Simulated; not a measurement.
# Magnetic couplings in EuCd₂P₂

EuCd₂P₂ in the trigonal space group P3̄m1; a = 4.340 Å and c = 7.133 Å. The couplings belong to the ferromagnetic state, computed with PBE+U (a plane-wave cutoff of 420 eV and 8 × 8 × 8 k-points), with U = 6 eV on Eu f; the moments are 6.89 μB on Eu, counted near the atoms alone. They come from small turns of the moments, whose directions were held while everything else could respond. Energies follow E = −Σ J(ij) e(i)·e(j) over all i ≠ j (each pair enters twice) with unit vectors e; J > 0 favours parallel moments.

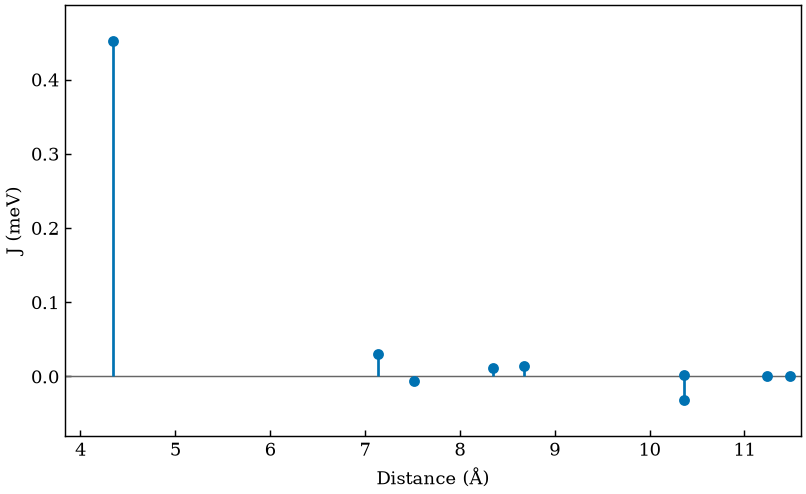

Pairs Eu–Eu at 4.34 Å (6 neighbours) have the strongest coupling: 0.45 meV, which favours parallel moments. No pair farther apart than 4.34 Å has more than a tenth of the largest coupling. As a check, another collinear order lies 2.95 meV a magnetic atom higher in a self-consistent run, and 3.52 meV by the couplings. The real crystal has ferromagnetic layers that alternate in direction below about 11 K (arXiv:2203.12739); the couplings found here favour parallel layers instead, against experiment. The cell is a computed one from the Materials Project, not a measured one.

Wall times of the underlying runs (PBE+U, spin-polarised, EuCd2P2, cutoff 420 eV), all on 4 threads of Intel Xeon Platinum 8375C at 2.90GHz (Ice Lake), shared host:

| run | atoms | k-mesh | wall time |
| --- | --- | --- | --- |
| SCF | 10 | 8×4×8 | 27 s |
| SCF, exchange couplings and bands, from a saved state | 5 | 8×8×8 | 4.8 min |

Each time is that of one step. Some steps read the files of earlier runs, which need not all be listed here.
